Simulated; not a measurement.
# Heat capacity of HfRu from its phonons

HfRu, cubic, space group Pm3̄m (No. 221); a = 3.209 Å. The phonons behind the curve were computed with PBEsol by linear response on a 4 × 4 × 4 mesh of wavevectors (a plane-wave cutoff of 420 eV and 16 × 16 × 16 k-points), at the computed lattice constants.

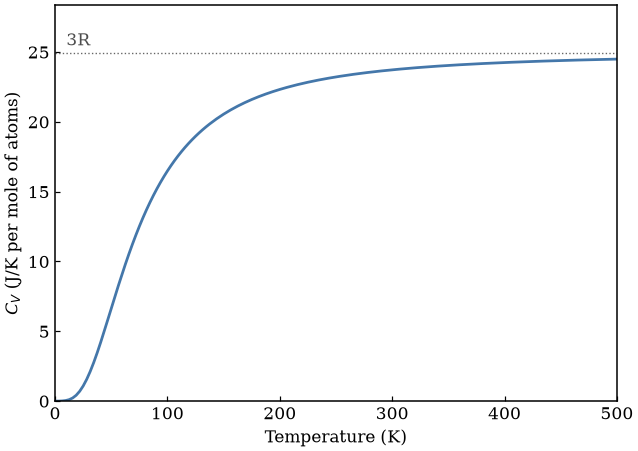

At 300 K the heat capacity is 23.7 J/K per mole of atoms, 95 % of the classical 3R = 24.9. It passes half of the classical value at 75 K. The highest phonon frequency is 216 cm⁻¹, which corresponds to 310 K: far below that temperature the stiffest modes are hardly excited. The calculation is harmonic and at constant volume, so a measured heat capacity at constant pressure lies somewhat higher at high temperature.

Run time: 17 min on 4 threads of Arm Neoverse V1, shared host (DFPT phonons, PBEsol, HfRu, 2 atoms, k-mesh 16×16×16, cutoff 420 eV, q-mesh 4×4×4).
